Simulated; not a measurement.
**BGeH4 (doublet): PBE, r2SCAN over a scan of the distance Ge1–B2, cc-pVDZ**

Aim: run BGeH4 (doublet) with these functionals over a scan of the distance Ge1–B2, and hold them against the top wave-function level at the same points.

Computed with an electronic-structure code, Gaussian basis. Level: cc-pVDZ, all electrons in the functionals.

To be run: PBE, r2SCAN, at 1.616 Å; 1.777 Å; 1.974 Å; 2.130 Å; 2.450 Å; 2.779 Å; 3.146 Å; 3.691 Å; 4.282 Å; 5.232 Å; 6.777 Å.

19 further runs of the same task are left out: 1 for a mislabelled method, 15 that didn't finish, 3 set aside as unsound or not needed.

### 1 What is computed

The geometry derives from a PBE0/def2-TZVP stationary point (not a proven minimum). One bond is set to the value named and the two fragments are kept rigid. No spin-orbit coupling is included. The filled d shell of Ge may be among the frozen orbitals whatever the setting's name suggests; the logs give the count.

6 atoms, charge 0, spin multiplicity 2.

Atoms are counted from 1 here; the program's logs count them from 0.

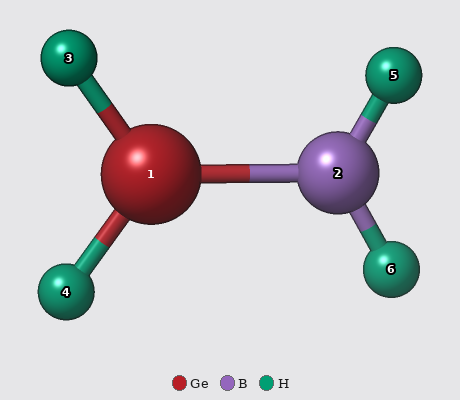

The geometry (germanium red, boron purple, hydrogen teal); atoms are numbered from 1 in the order of the file.

No dispersion term is added.

The geometry shown and the zero of energy belong to the point 1.974 Å. The yardstick, UCCSDT(Q), and other wave-function levels (R restricted, U unrestricted, valence and pair active spaces) come from earlier runs.

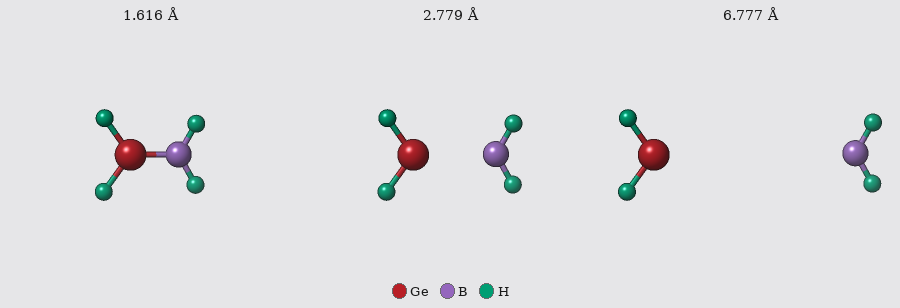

Three points of the scan; sticks are drawn by distance.

### 2 PBE, 1.616 Å

Input file in.yaml:

```yaml
crystal:
  periodic: [false, false, false]
  atoms:
    - {symbol: Ge, position_ang: [0.000000, 0.000000, 0.229907]}
    - {symbol: B, position_ang: [0.000000, 0.000000, -1.386093]}
    - {symbol: H, position_ang: [0.000000, 1.255258, 1.114554]}
    - {symbol: H, position_ang: [0.000000, -1.255258, 1.114554]}
    - {symbol: H, position_ang: [0.000000, 1.042369, -1.965502]}
    - {symbol: H, position_ang: [0.000000, -1.042369, -1.965502]}
basis:
  gaussian: {orbitals: cc-pVDZ}
magnetization: {spin_polarized: true, initial_magnetization: 1}
hamiltonian: {xc: {name: PBE}}
output: {orbitals: {seedname: orbitals}}
```

Command:

```bash
dft run in.yaml --threads 1 --pin off --events-out ev --progress --plain --max-ram 2393MiB
```

Output, shortened:

```text
Functional definition: PBE
  name "PBE"
  cite "Perdew, Burke & Ernzerhof, Phys. Rev. Lett. 77, 3865 (1996) doi:10.1103/PhysRevLett.77.3865"
  parent pbe
[...]
761 factors; their error is unknown
[...]
mean field -57244.90599659 eV, -2103.7114933837 hartree, gradient 1.9e-5 eV, S^2 0.752274; 0 other end points of the search recorded, 0 dependent functions left out
reference -57244.90602784 eV, -2103.7114945323 hartree; 21, 20 occupied and 40, 41 virtual orbitals, 761 factors
Total energy: -57244.90602784 eV, -2103.7114945323 hartree
```

Run time: 2.2 s. Hardware: 1 thread of Arm Neoverse V1, shared host.

From the report: ⟨S²⟩ of the determinant 0.752 (pure doublet: 0.75).

### 3 PBE, 1.777 Å

Input file in.yaml:

```yaml
crystal:
  periodic: [false, false, false]
  atoms:
    - {symbol: Ge, position_ang: [0.000000, 0.000000, 0.253513]}
    - {symbol: B, position_ang: [0.000000, 0.000000, -1.523487]}
    - {symbol: H, position_ang: [0.000000, 1.255258, 1.138160]}
    - {symbol: H, position_ang: [0.000000, -1.255258, 1.138160]}
    - {symbol: H, position_ang: [0.000000, 1.042369, -2.102896]}
    - {symbol: H, position_ang: [0.000000, -1.042369, -2.102896]}
basis:
  gaussian: {orbitals: cc-pVDZ}
magnetization: {spin_polarized: true, initial_magnetization: 1}
hamiltonian: {xc: {name: PBE}}
output: {orbitals: {seedname: orbitals}}
```

Same command.

Output, shortened:

```text
Functional definition: PBE
  name "PBE"
  cite "Perdew, Burke & Ernzerhof, Phys. Rev. Lett. 77, 3865 (1996) doi:10.1103/PhysRevLett.77.3865"
  parent pbe
[...]
761 factors; their error is unknown
[...]
mean field -57246.31830468 eV, -2103.7633947487 hartree, gradient 3.4e-5 eV, S^2 0.752295; 0 other end points of the search recorded, 0 dependent functions left out
reference -57246.31833628 eV, -2103.7633959099 hartree; 21, 20 occupied and 40, 41 virtual orbitals, 761 factors
Total energy: -57246.31833628 eV, -2103.7633959099 hartree
```

Run time: 2.1 s. Hardware: 1 thread of Arm Neoverse V1, shared host.

From the report: ⟨S²⟩ of the determinant 0.752 (pure doublet: 0.75).

### 4 PBE, 1.974 Å

Input file in.yaml:

```yaml
crystal:
  periodic: [false, false, false]
  atoms:
    - {symbol: Ge, position_ang: [0.000000, 0.000000, 0.282333]}
    - {symbol: B, position_ang: [0.000000, 0.000000, -1.691224]}
    - {symbol: H, position_ang: [0.000000, 1.255258, 1.166980]}
    - {symbol: H, position_ang: [0.000000, -1.255258, 1.166980]}
    - {symbol: H, position_ang: [0.000000, 1.042369, -2.270633]}
    - {symbol: H, position_ang: [0.000000, -1.042369, -2.270633]}
basis:
  gaussian: {orbitals: cc-pVDZ}
magnetization: {spin_polarized: true, initial_magnetization: 1}
hamiltonian: {xc: {name: PBE}}
output: {orbitals: {seedname: orbitals}}
```

The command is unchanged.

Output, shortened:

```text
Functional definition: PBE
  name "PBE"
  cite "Perdew, Burke & Ernzerhof, Phys. Rev. Lett. 77, 3865 (1996) doi:10.1103/PhysRevLett.77.3865"
  parent pbe
[...]
761 factors; their error is unknown
[...]
mean field -57246.78968807 eV, -2103.7807177687 hartree, gradient 3.8e-5 eV, S^2 0.752352; 0 other end points of the search recorded, 0 dependent functions left out
reference -57246.78972029 eV, -2103.7807189529 hartree; 21, 20 occupied and 40, 41 virtual orbitals, 761 factors
Total energy: -57246.78972029 eV, -2103.7807189529 hartree
```

Wall time 1.8 s (1 thread of Arm Neoverse V1, shared host).

From the report: ⟨S²⟩ of the determinant 0.752 (pure doublet: 0.75).

### 5 PBE, 2.130 Å

Input file in.yaml:

```yaml
crystal:
  periodic: [false, false, false]
  atoms:
    - {symbol: Ge, position_ang: [0.000000, 0.000000, 0.305271]}
    - {symbol: B, position_ang: [0.000000, 0.000000, -1.824729]}
    - {symbol: H, position_ang: [0.000000, 1.255258, 1.189918]}
    - {symbol: H, position_ang: [0.000000, -1.255258, 1.189918]}
    - {symbol: H, position_ang: [0.000000, 1.042369, -2.404138]}
    - {symbol: H, position_ang: [0.000000, -1.042369, -2.404138]}
basis:
  gaussian: {orbitals: cc-pVDZ}
magnetization: {spin_polarized: true, initial_magnetization: 1}
hamiltonian: {xc: {name: PBE}}
output: {orbitals: {seedname: orbitals}}
```

Launched as before.

Output, shortened:

```text
Functional definition: PBE
  name "PBE"
  cite "Perdew, Burke & Ernzerhof, Phys. Rev. Lett. 77, 3865 (1996) doi:10.1103/PhysRevLett.77.3865"
  parent pbe
[...]
761 factors; their error is unknown
[...]
mean field -57246.66404731 eV, -2103.7761005562 hartree, gradient 4.0e-5 eV, S^2 0.752417; 0 other end points of the search recorded, 0 dependent functions left out
reference -57246.66408013 eV, -2103.7761017620 hartree; 21, 20 occupied and 40, 41 virtual orbitals, 761 factors
Total energy: -57246.66408013 eV, -2103.7761017620 hartree
```

Wall time 1.9 s (1 thread of Arm Neoverse V1, shared host).

From the report: ⟨S²⟩ of the determinant 0.752 (pure doublet: 0.75).

From 1.974 Å: +0.126 eV.

### 6 PBE, 2.450 Å

Input file in.yaml:

```yaml
crystal:
  periodic: [false, false, false]
  atoms:
    - {symbol: Ge, position_ang: [0.000000, 0.000000, 0.352190]}
    - {symbol: B, position_ang: [0.000000, 0.000000, -2.097810]}
    - {symbol: H, position_ang: [0.000000, 1.255258, 1.236837]}
    - {symbol: H, position_ang: [0.000000, -1.255258, 1.236837]}
    - {symbol: H, position_ang: [0.000000, 1.042369, -2.677219]}
    - {symbol: H, position_ang: [0.000000, -1.042369, -2.677219]}
basis:
  gaussian: {orbitals: cc-pVDZ}
magnetization: {spin_polarized: true, initial_magnetization: 1}
hamiltonian: {xc: {name: PBE}}
output: {orbitals: {seedname: orbitals}}
```

The command is unchanged.

Output, shortened:

```text
Functional definition: PBE
  name "PBE"
  cite "Perdew, Burke & Ernzerhof, Phys. Rev. Lett. 77, 3865 (1996) doi:10.1103/PhysRevLett.77.3865"
  parent pbe
[...]
761 factors; their error is unknown
[...]
mean field -57245.87250754 eV, -2103.7470120060 hartree, gradient 5.6e-5 eV, S^2 0.752623; 1 other end points of the search recorded, 0 dependent functions left out
reference -57245.87254166 eV, -2103.7470132599 hartree; 21, 20 occupied and 40, 41 virtual orbitals, 761 factors
Total energy: -57245.87254166 eV, -2103.7470132599 hartree
```

Run time: 2.9 s. Hardware: 1 thread of Arm Neoverse V1, shared host.

From the report: ⟨S²⟩ of the determinant 0.753 (pure doublet: 0.75).

From 1.974 Å: +0.917 eV.

### 7 PBE, 2.779 Å

Input file in.yaml:

```yaml
crystal:
  periodic: [false, false, false]
  atoms:
    - {symbol: Ge, position_ang: [0.000000, 0.000000, 0.400428]}
    - {symbol: B, position_ang: [0.000000, 0.000000, -2.378572]}
    - {symbol: H, position_ang: [0.000000, 1.255258, 1.285075]}
    - {symbol: H, position_ang: [0.000000, -1.255258, 1.285075]}
    - {symbol: H, position_ang: [0.000000, 1.042369, -2.957981]}
    - {symbol: H, position_ang: [0.000000, -1.042369, -2.957981]}
basis:
  gaussian: {orbitals: cc-pVDZ}
magnetization: {spin_polarized: true, initial_magnetization: 1}
hamiltonian: {xc: {name: PBE}}
output: {orbitals: {seedname: orbitals}}
```

Launched as before.

Output, shortened:

```text
Functional definition: PBE
  name "PBE"
  cite "Perdew, Burke & Ernzerhof, Phys. Rev. Lett. 77, 3865 (1996) doi:10.1103/PhysRevLett.77.3865"
  parent pbe
[...]
761 factors; their error is unknown
[...]
mean field -57244.90361143 eV, -2103.7114057308 hartree, gradient 5.3e-5 eV, S^2 0.753143; 4 other end points of the search recorded, 0 dependent functions left out
reference -57244.90364690 eV, -2103.7114070341 hartree; 21, 20 occupied and 40, 41 virtual orbitals, 761 factors
Total energy: -57244.90364690 eV, -2103.7114070341 hartree
```

Run time: 6.5 s. Hardware: 1 thread of Arm Neoverse V1, shared host.

From the report: ⟨S²⟩ of the determinant 0.753 (pure doublet: 0.75).

From 1.974 Å: +1.886 eV.

### 8 PBE, 3.146 Å

Input file in.yaml:

```yaml
crystal:
  periodic: [false, false, false]
  atoms:
    - {symbol: Ge, position_ang: [0.000000, 0.000000, 0.454239]}
    - {symbol: B, position_ang: [0.000000, 0.000000, -2.691761]}
    - {symbol: H, position_ang: [0.000000, 1.255258, 1.338886]}
    - {symbol: H, position_ang: [0.000000, -1.255258, 1.338886]}
    - {symbol: H, position_ang: [0.000000, 1.042369, -3.271170]}
    - {symbol: H, position_ang: [0.000000, -1.042369, -3.271170]}
basis:
  gaussian: {orbitals: cc-pVDZ}
magnetization: {spin_polarized: true, initial_magnetization: 1}
hamiltonian: {xc: {name: PBE}}
output: {orbitals: {seedname: orbitals}}
```

The command is unchanged.

Output, shortened:

```text
Functional definition: PBE
  name "PBE"
  cite "Perdew, Burke & Ernzerhof, Phys. Rev. Lett. 77, 3865 (1996) doi:10.1103/PhysRevLett.77.3865"
  parent pbe
[...]
761 factors; their error is unknown
[...]
mean field -57243.95316629 eV, -2103.6764775159 hartree, gradient 2.0e-5 eV, S^2 0.755551; 8 other end points of the search recorded, 0 dependent functions left out
reference -57243.95320320 eV, -2103.6764788727 hartree; 21, 20 occupied and 40, 41 virtual orbitals, 761 factors
Total energy: -57243.95320320 eV, -2103.6764788727 hartree
```

Wall time 6 s (1 thread of Arm Neoverse V1, shared host).

From the report: ⟨S²⟩ of the determinant 0.756 (pure doublet: 0.75).

From 1.974 Å: +2.837 eV.

### 9 PBE, 3.691 Å

Input file in.yaml:

```yaml
crystal:
  periodic: [false, false, false]
  atoms:
    - {symbol: Ge, position_ang: [0.000000, 0.000000, 0.534147]}
    - {symbol: B, position_ang: [0.000000, 0.000000, -3.156853]}
    - {symbol: H, position_ang: [0.000000, 1.255258, 1.418794]}
    - {symbol: H, position_ang: [0.000000, -1.255258, 1.418794]}
    - {symbol: H, position_ang: [0.000000, 1.042369, -3.736262]}
    - {symbol: H, position_ang: [0.000000, -1.042369, -3.736262]}
basis:
  gaussian: {orbitals: cc-pVDZ}
magnetization: {spin_polarized: true, initial_magnetization: 1}
hamiltonian: {xc: {name: PBE}}
output: {orbitals: {seedname: orbitals}}
```

Same command.

Output, shortened:

```text
Functional definition: PBE
  name "PBE"
  cite "Perdew, Burke & Ernzerhof, Phys. Rev. Lett. 77, 3865 (1996) doi:10.1103/PhysRevLett.77.3865"
  parent pbe
[...]
761 factors; their error is unknown
[...]
mean field -57243.24028615 eV, -2103.6502796541 hartree, gradient 1.4e-5 eV, S^2 0.912858; 12 other end points of the search recorded, 0 dependent functions left out
reference -57243.24032483 eV, -2103.6502810756 hartree; 21, 20 occupied and 40, 41 virtual orbitals, 761 factors
Total energy: -57243.24032483 eV, -2103.6502810756 hartree
```

Run time: 16 s. Hardware: 1 thread of Arm Neoverse V1, shared host.

From the report: ⟨S²⟩ of the determinant 0.913 (pure doublet: 0.75).

From 1.974 Å: +3.549 eV.

### 10 PBE, 4.282 Å

Input file in.yaml:

```yaml
crystal:
  periodic: [false, false, false]
  atoms:
    - {symbol: Ge, position_ang: [0.000000, 0.000000, 0.620801]}
    - {symbol: B, position_ang: [0.000000, 0.000000, -3.661199]}
    - {symbol: H, position_ang: [0.000000, 1.255258, 1.505448]}
    - {symbol: H, position_ang: [0.000000, -1.255258, 1.505448]}
    - {symbol: H, position_ang: [0.000000, 1.042369, -4.240608]}
    - {symbol: H, position_ang: [0.000000, -1.042369, -4.240608]}
basis:
  gaussian: {orbitals: cc-pVDZ}
magnetization: {spin_polarized: true, initial_magnetization: 1}
hamiltonian: {xc: {name: PBE}}
output: {orbitals: {seedname: orbitals}}
```

The command is unchanged.

Output, shortened:

```text
Functional definition: PBE
  name "PBE"
  cite "Perdew, Burke & Ernzerhof, Phys. Rev. Lett. 77, 3865 (1996) doi:10.1103/PhysRevLett.77.3865"
  parent pbe
[...]
761 factors; their error is unknown
[...]
mean field -57243.22518439 eV, -2103.6497246747 hartree, gradient 6.9e-6 eV, S^2 0.805915; 12 other end points of the search recorded, 0 dependent functions left out
reference -57243.22522547 eV, -2103.6497261844 hartree; 21, 20 occupied and 40, 41 virtual orbitals, 761 factors
Total energy: -57243.22522547 eV, -2103.6497261844 hartree
```

Run time: 13 s. Hardware: 1 thread of Arm Neoverse V1, shared host.

From the report: ⟨S²⟩ of the determinant 0.806 (pure doublet: 0.75).

From 1.974 Å: +3.564 eV.

### 11 PBE, 5.232 Å

Input file in.yaml:

```yaml
crystal:
  periodic: [false, false, false]
  atoms:
    - {symbol: Ge, position_ang: [0.000000, 0.000000, 0.760092]}
    - {symbol: B, position_ang: [0.000000, 0.000000, -4.471908]}
    - {symbol: H, position_ang: [0.000000, 1.255258, 1.644739]}
    - {symbol: H, position_ang: [0.000000, -1.255258, 1.644739]}
    - {symbol: H, position_ang: [0.000000, 1.042369, -5.051317]}
    - {symbol: H, position_ang: [0.000000, -1.042369, -5.051317]}
basis:
  gaussian: {orbitals: cc-pVDZ}
magnetization: {spin_polarized: true, initial_magnetization: 1}
hamiltonian: {xc: {name: PBE}}
output: {orbitals: {seedname: orbitals}}
```

Launched as before.

Output, shortened:

```text
Functional definition: PBE
  name "PBE"
  cite "Perdew, Burke & Ernzerhof, Phys. Rev. Lett. 77, 3865 (1996) doi:10.1103/PhysRevLett.77.3865"
  parent pbe
[...]
761 factors; their error is unknown
[...]
mean field -57243.22783600 eV, -2103.6498221194 hartree, gradient 3.9e-6 eV, S^2 0.751360; 7 other end points of the search recorded, 0 dependent functions left out
reference -57243.22787923 eV, -2103.6498237083 hartree; 21, 20 occupied and 40, 41 virtual orbitals, 761 factors
Total energy: -57243.22787923 eV, -2103.6498237083 hartree
```

Wall time 8 s (1 thread of Arm Neoverse V1, shared host).

From the report: ⟨S²⟩ of the determinant 0.751 (pure doublet: 0.75).

From 1.974 Å: +3.562 eV.

### 12 PBE, 6.777 Å

Input file in.yaml:

```yaml
crystal:
  periodic: [false, false, false]
  atoms:
    - {symbol: Ge, position_ang: [0.000000, 0.000000, 0.986622]}
    - {symbol: B, position_ang: [0.000000, 0.000000, -5.790378]}
    - {symbol: H, position_ang: [0.000000, 1.255258, 1.871269]}
    - {symbol: H, position_ang: [0.000000, -1.255258, 1.871269]}
    - {symbol: H, position_ang: [0.000000, 1.042369, -6.369787]}
    - {symbol: H, position_ang: [0.000000, -1.042369, -6.369787]}
basis:
  gaussian: {orbitals: cc-pVDZ}
magnetization: {spin_polarized: true, initial_magnetization: 1}
hamiltonian: {xc: {name: PBE}}
output: {orbitals: {seedname: orbitals}}
```

The command is unchanged.

Output, shortened:

```text
Functional definition: PBE
  name "PBE"
  cite "Perdew, Burke & Ernzerhof, Phys. Rev. Lett. 77, 3865 (1996) doi:10.1103/PhysRevLett.77.3865"
  parent pbe
[...]
761 factors; their error is unknown
[...]
mean field -57243.23005723 eV, -2103.6499037484 hartree, gradient 5.7e-6 eV, S^2 0.751358; 7 other end points of the search recorded, 0 dependent functions left out
reference -57243.23010372 eV, -2103.6499054567 hartree; 21, 20 occupied and 40, 41 virtual orbitals, 761 factors
Total energy: -57243.23010372 eV, -2103.6499054567 hartree
```

It took 6.5 s on 1 thread of Arm Neoverse V1, shared host.

From the report: ⟨S²⟩ of the determinant 0.751 (pure doublet: 0.75).

From 1.974 Å: +3.560 eV.

### 13 r2SCAN, 1.616 Å

Input file in.yaml:

```yaml
crystal:
  periodic: [false, false, false]
  atoms:
    - {symbol: Ge, position_ang: [0.000000, 0.000000, 0.229907]}
    - {symbol: B, position_ang: [0.000000, 0.000000, -1.386093]}
    - {symbol: H, position_ang: [0.000000, 1.255258, 1.114554]}
    - {symbol: H, position_ang: [0.000000, -1.255258, 1.114554]}
    - {symbol: H, position_ang: [0.000000, 1.042369, -1.965502]}
    - {symbol: H, position_ang: [0.000000, -1.042369, -1.965502]}
basis:
  gaussian: {orbitals: cc-pVDZ}
magnetization: {spin_polarized: true, initial_magnetization: 1}
hamiltonian: {xc: {name: r2SCAN}}
output: {forces: true}
```

Launched as before.

Output:

```text
Functional definition: r2SCAN
  name "r2SCAN"
  cite "Furness, Kaplan, Ning, Perdew & Sun, J. Phys. Chem. Lett. 11, 8208 (2020) doi:10.1021/acs.jpclett.0c02405"
  cite "Furness, Kaplan, Ning, Perdew & Sun, J. Phys. Chem. Lett. 11, 9248 (2020) doi:10.1021/acs.jpclett.0c03077"
  parent r2scan
  parameter k0 = 0.174
  parameter k1 = 0.065
  parameter a1 = 4.9479
  exchange = r2scan_x(k0 = k0, k1 = k1, a1 = a1)
  correlation = r2scan_c
761 factors; their error is unknown
mean field evaluation 1: about -57250.9186 eV, gradient 2.1e1 eV
mean field evaluation 2: about -57249.6626 eV, gradient 2.4e1 eV
mean field evaluation 4: about -57254.2001 eV, gradient 5.8e-1 eV
mean field evaluation 8: about -57254.1888 eV, gradient 6.2e-2 eV
mean field evaluation 16: about -57254.1888 eV, gradient 3.1e-5 eV
mean field -57254.18884417 eV, -2104.0526317400 hartree, gradient 3.1e-5 eV, S^2 0.754878; 0 other end points of the search recorded, 0 dependent functions left out
the calculation of the forces begins
reference -57254.18885442 eV, -2104.0526321169 hartree; 21, 20 occupied and 40, 41 virtual orbitals, 761 factors
Total energy: -57254.18885442 eV, -2104.0526321169 hartree
Atom 0 at     0.000000     0.000000     0.229907 Å, force     0.000000     0.000000    12.657647 eV/Å
Atom 1 at     0.000000     0.000000    -1.386093 Å, force    -0.000000    -0.000000   -12.291728 eV/Å
Atom 2 at     0.000000     1.255258     1.114554 Å, force     0.000000    -0.001930     0.245562 eV/Å
Atom 3 at     0.000000    -1.255258     1.114554 Å, force    -0.000000     0.001930     0.245562 eV/Å
Atom 4 at     0.000000     1.042369    -1.965502 Å, force    -0.000000     0.105097    -0.428521 eV/Å
Atom 5 at     0.000000    -1.042369    -1.965502 Å, force     0.000000    -0.105097    -0.428521 eV/Å
Dipole moment:    -0.000000    -0.000000     0.218563 e Å
```

It took 6 s on 1 thread of Arm Neoverse V1, shared host.

From the report: ⟨S²⟩ of the determinant 0.755 (pure doublet: 0.75).

### 14 r2SCAN, 1.777 Å

Input file in.yaml:

```yaml
crystal:
  periodic: [false, false, false]
  atoms:
    - {symbol: Ge, position_ang: [0.000000, 0.000000, 0.253513]}
    - {symbol: B, position_ang: [0.000000, 0.000000, -1.523487]}
    - {symbol: H, position_ang: [0.000000, 1.255258, 1.138160]}
    - {symbol: H, position_ang: [0.000000, -1.255258, 1.138160]}
    - {symbol: H, position_ang: [0.000000, 1.042369, -2.102896]}
    - {symbol: H, position_ang: [0.000000, -1.042369, -2.102896]}
basis:
  gaussian: {orbitals: cc-pVDZ}
magnetization: {spin_polarized: true, initial_magnetization: 1}
hamiltonian: {xc: {name: r2SCAN}}
output: {forces: true}
```

The command is unchanged.

Output:

```text
Functional definition: r2SCAN
  name "r2SCAN"
  cite "Furness, Kaplan, Ning, Perdew & Sun, J. Phys. Chem. Lett. 11, 8208 (2020) doi:10.1021/acs.jpclett.0c02405"
  cite "Furness, Kaplan, Ning, Perdew & Sun, J. Phys. Chem. Lett. 11, 9248 (2020) doi:10.1021/acs.jpclett.0c03077"
  parent r2scan
  parameter k0 = 0.174
  parameter k1 = 0.065
  parameter a1 = 4.9479
  exchange = r2scan_x(k0 = k0, k1 = k1, a1 = a1)
  correlation = r2scan_c
761 factors; their error is unknown
mean field evaluation 1: about -57252.5655 eV, gradient 2.0e1 eV
mean field evaluation 2: about -57251.0097 eV, gradient 2.4e1 eV
mean field evaluation 4: about -57255.6008 eV, gradient 6.4e-1 eV
mean field evaluation 8: about -57255.5911 eV, gradient 7.8e-2 eV
mean field evaluation 16: about -57255.5911 eV, gradient 4.4e-5 eV
mean field -57255.59111493 eV, -2104.1041642402 hartree, gradient 4.4e-5 eV, S^2 0.755047; 0 other end points of the search recorded, 0 dependent functions left out
the calculation of the forces begins
reference -57255.59112532 eV, -2104.1041646221 hartree; 21, 20 occupied and 40, 41 virtual orbitals, 761 factors
Total energy: -57255.59112532 eV, -2104.1041646221 hartree
Atom 0 at     0.000000     0.000000     0.253513 Å, force    -0.000000    -0.000000     4.845027 eV/Å
Atom 1 at     0.000000     0.000000    -1.523487 Å, force     0.000000     0.000000    -4.492590 eV/Å
Atom 2 at     0.000000     1.255258     1.138160 Å, force    -0.000000     0.006852     0.117388 eV/Å
Atom 3 at     0.000000    -1.255258     1.138160 Å, force     0.000000    -0.006852     0.117388 eV/Å
Atom 4 at     0.000000     1.042369    -2.102896 Å, force     0.000000     0.191574    -0.293607 eV/Å
Atom 5 at     0.000000    -1.042369    -2.102896 Å, force    -0.000000    -0.191574    -0.293607 eV/Å
Dipole moment:    -0.000000     0.000000     0.220379 e Å
```

Run time: 6 s. Hardware: 1 thread of Arm Neoverse V1, shared host.

From the report: ⟨S²⟩ of the determinant 0.755 (pure doublet: 0.75).

(Continued in part 2 of 2.)
